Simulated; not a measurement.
# Single-point calculation, with input and output: CuI (charge −0.1)

- system: CuI (Cmcm, 4 atoms in the cell, total charge −0.1)
- method: DFT PBE, scalar-relativistic, plane waves, PAW, no spin polarisation

The structure derives from a Materials Project entry. Figures and captions count atoms from 1; the log counts them from 0 in places.

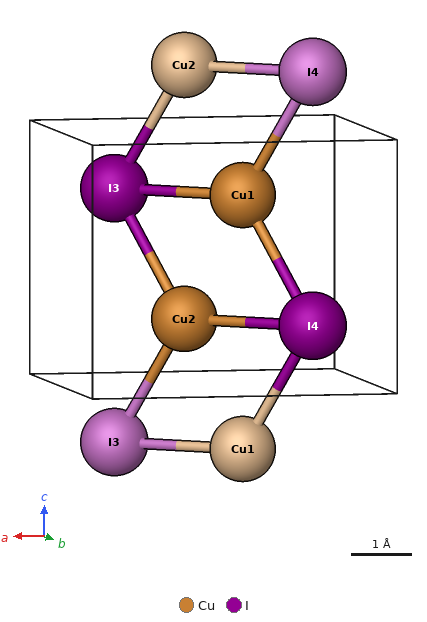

The structure as given in the input (ball-and-stick view of the cell of the calculation, seen at an oblique angle; neighbours outside the cell are drawn fainter; atoms are numbered from 1 in the order of the input).

Input file:
```yaml
crystal:
  lattice:
    - [3.73316759, -3.71108637, 0.0]
    - [3.73316759, 3.71108637, 0.0]
    - [0.0, 0.0, 4.30699767]
  atoms:
    - { symbol: Cu, position: [0.42043883, 0.57956117, 0.75] }
    - { symbol: Cu, position: [0.57956117, 0.42043883, 0.25] }
    - { symbol: I, position: [0.77004268, 0.22995732, 0.75] }
    - { symbol: I, position: [0.22995732, 0.77004268, 0.25] }
total_charge: -0.1
basis:
  ecutwfc: 500
  fft_grid_basis: typed
kpoints:
  mp_grid: { grid: [6, 6, 8] }
hamiltonian:
  xc: pbe
  pseudopotentials: { kind: paw }
scf:
  occupations: { method: gaussian, width: 0.05 }
output:
  forces: true
  stress: true
  eigenvalues: true
  bader: true
  write_density: true
  volumetric_format: npy
```

Run as:
```bash
dft run input.yaml --threads 1 --pin off --max-ram 2560MiB --backend cpu --events-out ev --progress --plain --runs-dir out
```

The program's output:
```
Engine: dft, aarch64-unknown-linux-gnu
Pseudopotentials: kind: paw
Pseudopotential: Cu, paw, valence charge 19, recommended cutoff 420 eV (normal), Cu.paw
Pseudopotential: I, paw, valence charge 17, recommended cutoff 420 eV (normal), I.paw
Functional definition: PBE
  parameter kappa = 0.804
  parameter beta = 0.06672455060314922
  exchange = pbe_x(kappa = kappa, mu = beta*pi^2/3)
  correlation = pbe_c(beta = beta)
Crystal: 4 atoms, lattice volume = 119.339 Å³
Basis set: ecut = 500 eV, 3075 PW (Γ), exchange–correlation on 80×80×64 points (8 copies of the dense FFT grid, shifted against one another)
Bands: 44, of which v1, the nominal top of the filled ones, is band 36 counted from 1 (35 counted from 0)
Symmetry: 8 space group operations
Space group: Cmcm (ITA 63), of the structure as read, at distance tolerance 4.9e-5 Å
k-points: 65 of 288
Non-local potential: Cu, projectors of the file, l = 0: 3, l = 1: 2, l = 2: 3, l = 3: 1
Non-local potential: I, projectors of the file, l = 0: 2, l = 1: 2, l = 2: 2, l = 3: 2
PAW form: soft (Blöchl's): semilocal exchange-correlation on the pseudo side does not see the compensation charge
PAW one-centre angular grid: Cu, 590 points (default); XC on 64 Gauss nodes
PAW one-centre angular grid: I, 590 points (default); XC on 64 Gauss nodes
Initial density: superposition of atomic densities (neutral atoms scaled as one to the charged cell's electrons: chi_scale 0, normalization atom), corrected by the library's trained network
Initial wavefunctions: pseudopotential atomic-orbital guess
Functional: x = pbe(κ = 0.804, μ = 0.2195149727645171), c = pbe(β = 0.06672455060314922)
SCF iter   1: F=—  HF=-28275.714634 eV  |F-HF|=—  |Δ(HF+E_count)|=         —  Δρ=1.63e-2  dr2=2.33e-1  ethr=1.77e-3  ⟨swp⟩=8.6  Hψ=12907  notcnv=0  defer=8
preconditioner: auto → Resta (q_TF=auto, 2.509 Å⁻¹)  ε∞=6.3  [insulator: Δε(μ)=0.087 eV  Ē_g=8.832 eV  σ=0.050 eV  W_gap=0.75  n_scr=30 (ndim 8)  ℏωp=20.4 eV  f_vac=0.190  D(μ)=0.50/eV (n_scr^D=0)  ε∞_Penn≈6.3]
SCF iter   2: F=—  HF=-28275.699463 eV  |F-HF|=—  |Δ(HF+E_count)|=   1.52e-2  Δρ=1.21e-2  dr2=9.26e-2  ethr=3.24e-4  ⟨swp⟩=2.9  Hψ=5952  notcnv=0  defer=190
SCF iter   3: F=—  HF=-28275.668269 eV  |F-HF|=—  |Δ(HF+E_count)|=   3.12e-2  Δρ=2.18e-3  dr2=9.08e-3  ethr=1.28e-4  ⟨swp⟩=2.0  Hψ=5074  notcnv=0  defer=125
automatic band count: iteration 3 solves 43 bands in place of 44: the levels show a gap, and the empty bands left out lie too high to hold charge; the band table lists the bands solved (type scf.n_extra_bands for more)
SCF iter   4: F=—  HF=-28275.667003 eV  |F-HF|=—  |Δ(HF+E_count)|=   1.27e-3  Δρ=1.11e-3  dr2=1.30e-3  ethr=1.26e-5  ⟨swp⟩=2.0  Hψ=4348  notcnv=0  defer=125
SCF iter   5: F=—  HF=-28275.667594 eV  |F-HF|=—  |Δ(HF+E_count)|=   5.91e-4  Δρ=2.81e-4  dr2=1.60e-4  ethr=1.81e-6  ⟨swp⟩=2.0  Hψ=3833  notcnv=0  defer=68
automatic band count: iteration 5 solves 42 bands in place of 43: the levels show a gap, and the empty bands left out lie too high to hold charge; the band table lists the bands solved (type scf.n_extra_bands for more)
SCF iter   6: F=—  HF=-28275.667620 eV  |F-HF|=—  |Δ(HF+E_count)|=   2.55e-5  Δρ=1.47e-4  dr2=2.63e-5  ethr=2.21e-7  ⟨swp⟩=2.0  Hψ=3830  notcnv=0  defer=68
SCF iter   7: F=—  HF=-28275.667640 eV  |F-HF|=—  |Δ(HF+E_count)|=   1.97e-5  Δρ=6.22e-5  dr2=5.52e-6  ethr=3.65e-8  ⟨swp⟩=2.0  Hψ=3708  notcnv=0  defer=68
SCF iter   8: F=—  HF=-28275.667646 eV  |F-HF|=—  |Δ(HF+E_count)|=   6.04e-6  Δρ=1.86e-5  dr2=8.49e-7  ethr=7.65e-9  ⟨swp⟩=2.0  Hψ=3844  notcnv=0  defer=68
SCF iter   9: F=-28275.667646 eV  HF=-28275.667646 eV  |F-HF|=8.35e-9  |Δ(HF+E_count)|=   1.96e-7  Δρ=4.34e-6  dr2=2.68e-8  ethr=1.39e-10  ⟨swp⟩=8.6  Hψ=13204  notcnv=0
SCF 1 converged in 9 iterations: F = -28275.667646 eV  dr2 = 2.68e-8
  greatest PAW one-centre occupation: 1.000 electrons in one spin orbital (limit 2), on the Cu atom at site 1 (counted from 0), in its partial waves of l = 0
SCF converged after 9 iterations
Free energy (F): -28275.667646 eV
Harris-Foulkes:  -28275.667646 eV  (|F-HF|=8.35e-9)
Internal energy: -28275.666915 eV  (E = F + TS)
E sigma→0 (E₀):  -28275.667280 eV
Entropy (-TS):   -0.000731 eV (-0.183 meV/atom)
Fermi energy:    9.055324 eV
--- Per-component energies (eV) ---
  E_band       = -1806.623874
  E_kinetic    = 980.030855
  E_local      = -16905.074821  (includes V_loc(G=0)·N_el)
  E_nonlocal   = 621.860704
  E_hartree    = 7878.044222
  E_xc         = -432.286711
  E_vxc        = -484.310530  (∫ρ·V_xc dr)
  E_paw        = -12979.091691  (= ΣΔE_a)
  E_vpaw       = -1775.214065  (= ΣTr[D̂ρ^β])
  E_aug_tail   = 0.000244  (compensation charges beyond the density's cutoff)
  E_ewald      = -7439.149716
  E_smearing   = -0.000731  (= −TS)
  E_closure    = 0.000000  (closes the sum)
  E_deformation_potential = -1.214318  (in the stress; not in F)
  Σ components = -28275.667646   (vs F -28275.667646, Δ=0.00e0)
--- Forces (eV/Å), atoms counted from 1 ---
  atom   1  Cu    -0.00000000     0.13179960     0.00000000
  atom   2  Cu     0.00000000    -0.13179960     0.00000000
  atom   3  I      0.00000000    -0.29641058     0.00000000
  atom   4  I     -0.00000000     0.29641058     0.00000000
  max |Σ_I F_I| component: 1.73e-18 eV/Å
--- Stress (GPa, compression-positive) ---
        0.876175       0.000000      -0.000000
        0.000000       2.451962       0.000000
       -0.000000       0.000000       1.965601
  P = ⅓ Tr σ = 1.7646 GPa (17.646 kbar)
--- Band table (eV; the first three rows and the last of 65) ---
  k-point 0: bands = ["-104.6626", "-104.6543", "-62.1558", "-62.1140", "-62.0994", "-62.0871", "-61.9713", "-61.9632", "-38.3368", "-38.3367", "-38.3361", "-38.3355", "-38.2472", "-38.2469", "-38.2151", "-38.2147", "-38.1989", "-38.1983", "-6.5355", "-5.7914", "1.7467", "3.0922", "3.3122", "3.3755", "3.4592", "4.6668", "4.7707", "4.9990", "5.0960", "5.1822", "5.4076", "5.4939", "5.5500", "5.8547", "6.4001", "7.3333", "8.3357", "9.0320", "9.7500", "11.9415", "12.3995", "13.5803"]
  k-point 1: bands = ["-104.6623", "-104.6546", "-62.1544", "-62.1160", "-62.0988", "-62.0872", "-61.9710", "-61.9635", "-38.3367", "-38.3366", "-38.3362", "-38.3356", "-38.2472", "-38.2469", "-38.2151", "-38.2147", "-38.1989", "-38.1983", "-6.4826", "-5.7883", "1.8145", "3.1039", "3.1620", "3.2959", "3.4144", "4.5541", "4.7313", "4.8612", "5.1154", "5.1539", "5.3005", "5.5144", "5.7613", "5.8390", "6.3454", "6.8838", "8.7914", "9.1540", "10.2541", "12.2675", "12.3227", "13.7801"]
  k-point 2: bands = ["-104.6614", "-104.6555", "-62.1504", "-62.1213", "-62.0969", "-62.0878", "-61.9701", "-61.9644", "-38.3366", "-38.3365", "-38.3362", "-38.3358", "-38.2471", "-38.2469", "-38.2151", "-38.2148", "-38.1987", "-38.1983", "-6.3383", "-5.7937", "1.9457", "2.7260", "2.9116", "3.2041", "3.5266", "4.4624", "4.5455", "4.9169", "5.0087", "5.1803", "5.3266", "5.4891", "5.7939", "5.9139", "6.0326", "6.2692", "9.5344", "9.5347", "11.0292", "12.7289", "13.0714", "13.4440"]
  k-point 64: bands = ["-104.6584", "-104.6584", "-62.1366", "-62.1366", "-62.0916", "-62.0916", "-61.9673", "-61.9673", "-38.3365", "-38.3365", "-38.3361", "-38.3361", "-38.2470", "-38.2470", "-38.2150", "-38.2150", "-38.1984", "-38.1984", "-5.9094", "-5.9094", "1.9170", "1.9170", "2.9702", "2.9702", "3.7186", "3.7186", "4.4927", "4.4927", "5.1782", "5.1782", "5.3297", "5.3297", "5.5594", "5.5594", "5.7223", "5.7223", "11.3001", "11.3001", "11.8513", "11.8513", "13.9324", "13.9324"]
--- Bader charges: 4 sites ---
  site symbol  charge [e]  shift [e]
     0     Cu      0.2604     0.0029
     1     Cu      0.2604     0.0029
     2      I     -0.3104     0.0029
     3      I     -0.3104     0.0029
  estimated error of the sums over rays = 4.3e-4 e
```

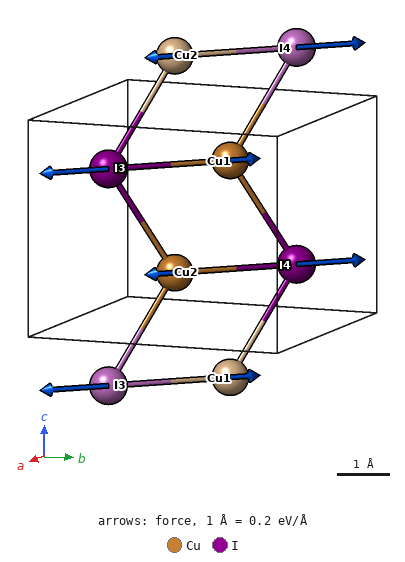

Forces on the atoms as blue arrows (ball-and-stick view of the cell of the calculation, seen slightly off an axis; neighbours outside the cell are drawn fainter; atoms are numbered from 1 in the order of the input). The largest act on I3, I4 (0.30 eV/Å); Cu1, Cu2 (0.13 eV/Å). The geometry is not a stationary point of this energy.

Results in brief:

```csv
quantity,value
outcome,converged
space group (tolerance 0.01 Å),Cmcm (63)
electrons treated,72.100
free energy,−28275.6676 eV
Fermi energy,9.055 eV
gap on the k-point mesh,none (metallic)
pressure,1.76 GPa
largest force (length of the vector),0.296 eV/Å
hardware,"1 thread of Arm Neoverse N1, 98 GiB of memory available, shared host"
wall time,97 s
peak memory,0.57 GiB
```
